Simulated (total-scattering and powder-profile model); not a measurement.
# Fe₃Se₄: the same powder, randomly packed and textured

Fe₃Se₄, trigonal, space group P3̄m1 (No. 164); a = 3.511 Å and c = 11.584 Å (computed by DFT). The lines were simulated for Cu Kα₁ and Kα₂ radiation, once for crystallites that point in all directions alike and once for a sample with a preferred orientation. Lines that stand closer than their width are drawn as one, and each pattern is scaled to its own strongest.

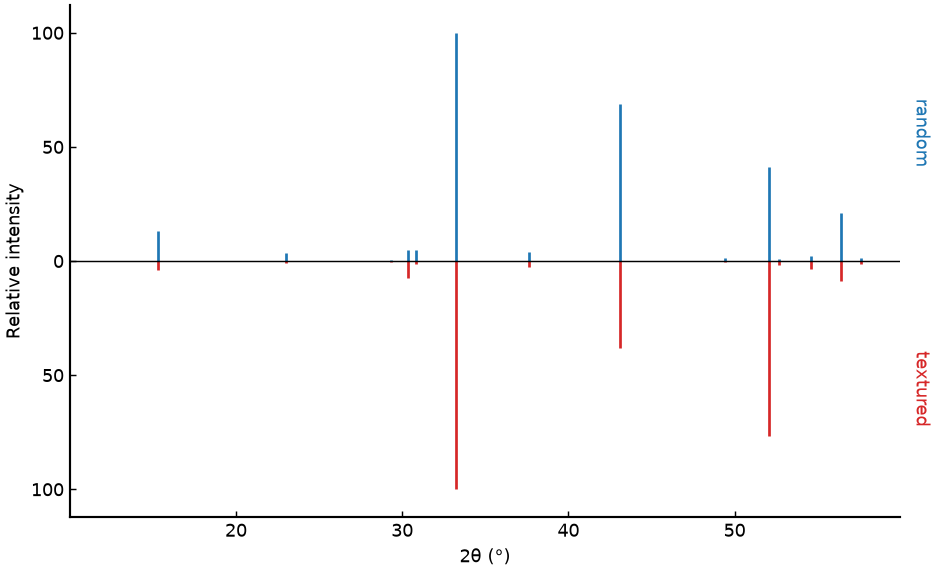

(110) at 52.0° changes most, from 41 % to 77 % of the strongest peak. The texture follows the March–Dollase function with parameter 1.5, over 1: crystallites lie mostly with (001) planes standing on the sample's surface, as needles do, and reflections of planes near to (001) lose. Whether Fe₃Se₄ takes this structure at room conditions isn't tested here.
